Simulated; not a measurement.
# CdI2 (P-3m1): how ε∞ follows the gap

The empty bands of CdI2 (P-3m1) are shifted up rigidly by Δ, and ε∞ along x is computed for each shift. x, y and z are the Cartesian axes of the input cell.

Cell: a, b, c = 4.244, 4.244, 6.859 Å (primitive vectors), 3 atoms.

Method: PBEsol, independent particles, k-mesh 6×6×4 with interpolation inside its cells, Gaussian parameter 0.1 eV.

Launch of the response step: `dft run input.yaml --threads 4 --pin off --max-ram 8192MiB --backend cpu --events-out ev --progress --plain --runs-dir out`. The series took 7.8 min in all, on 4 threads of Intel(R) Xeon(R) Processor @ 2.50GHz (Skylake/Cascade Lake) (shared host).

| Δ (eV) | ε∞ along x |
| --- | --- |
| 0.00 | 6.277 |
| 0.40 | 5.915 |
| 0.80 | 5.605 |
| 1.20 | 5.336 |
| 1.60 | 5.099 |
| 2.00 | ? |

With one effective transition at E₀ and fixed dipole strength, ε∞ − 1 = A/(E₀ + Δ), so 1/(ε∞ − 1) is linear in Δ.

Working, on the rows shown:

| x = Δ (eV) | y = 1/(ε∞ − 1) |
| --- | --- |
| 0 | 0.189502 |
| 0.4 | 0.203459 |
| 0.8 | 0.217155 |
| 1.2 | 0.230627 |
| 1.6 | 0.243962 |

Means: x̄ = 0.8, ȳ = 0.21694. Σ(x − x̄)(y − ȳ) = 0.05444, Σ(x − x̄)² = 1.6. Slope = 0.05444 / 1.6 = 0.03402; intercept = ȳ − slope · x̄ = 0.18972. Turned back into ε∞ along x, the line misses the rows shown by at most 0.0062.

Q: What does the fit predict for the withheld row, and how well does it do?

A: At x = 2 the line gives y = 0.25777, that is 4.879. The run gave 4.889, so the extrapolation is off by 0.0095, 0.7 % of the range in the table.

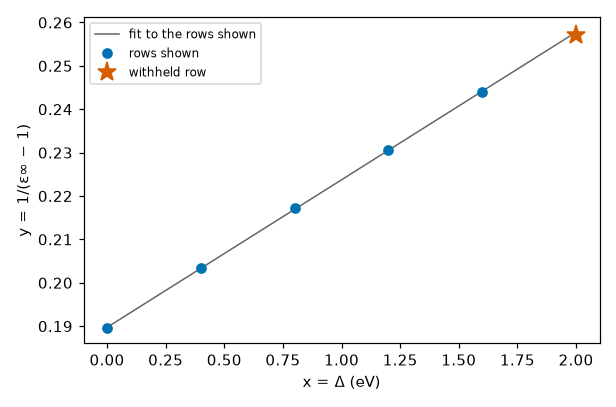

Refitted with all rows, the slope is 0.0338 and the intercept 0.18984. These give E₀ = intercept/slope = 5.6 eV, far above the least direct gap of 2.51 eV: most of the screening comes from transitions well over the edge. Over the first step ε∞ falls by 14 % per eV. The cell comes from an older database entry, whose edges can be off by a per cent or so. Excitons are left out and so are local fields; PBEsol gaps are as a rule too small. Spin-orbit coupling is left out.
